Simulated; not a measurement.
# Optical response of BaZnPF

BaZnPF (space group P4/nmm, No. 129), a = 4.156 Å and c = 9.457 Å. The run used r²SCAN, from independent transitions between the bands, on a mesh of 6 × 6 × 4 k-points, with Gaussian lines of 0.17 eV full width.

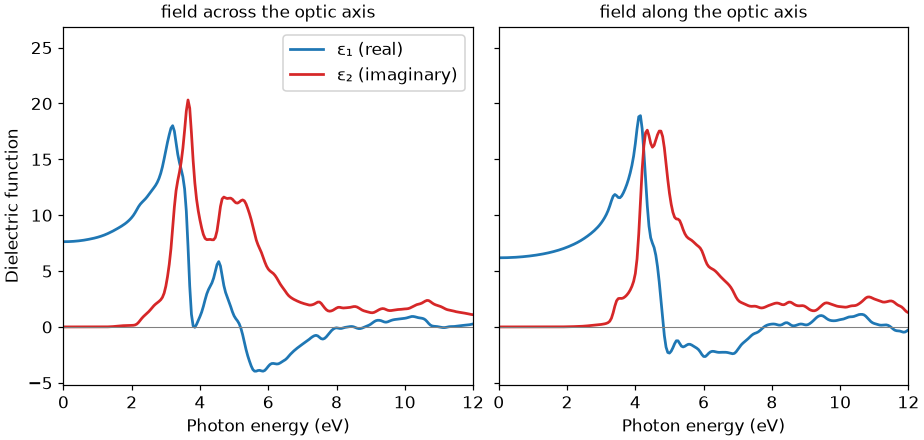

With the ions held still, the dielectric constant at zero frequency is 7.63 with the field across the optic axis; its root, 2.76, is the refractive index between the lattice vibrations and the gap. ε₂ is largest at 3.6 eV, where it reaches 20.3, with a further clear peak at 4.7 eV. With the field along the optic axis, ε₁ starts from 6.19 (an index of 2.49). ε₂ is largest at 4.3 eV (17.6) and almost as large at 4.7 eV, with a further clear peak at 10.8 eV. ε₁ first turns negative at 4.8 eV. The smallest vertical gap on the mesh is 0.73 eV, yet ε₂ stays very small up to about 2.2 eV: the transitions in between are weak.

Weak waves in the curves can still stem from the k-mesh. Excitons are missing, so measured absorption is stronger near its onset. Local fields are left out too. r²SCAN as a rule gives too small a gap, so direct absorption probably starts at a higher energy in the real crystal.

Values given without a source come from calculations.

Measured cost: 62 s on 4 threads of AMD EPYC 9R14 (Zen 4), shared host (SCF and optical response, r2SCAN, BaZnPF, 8 atoms, k-mesh 6×6×3, cutoff 500 eV, dense mesh 6×6×4).
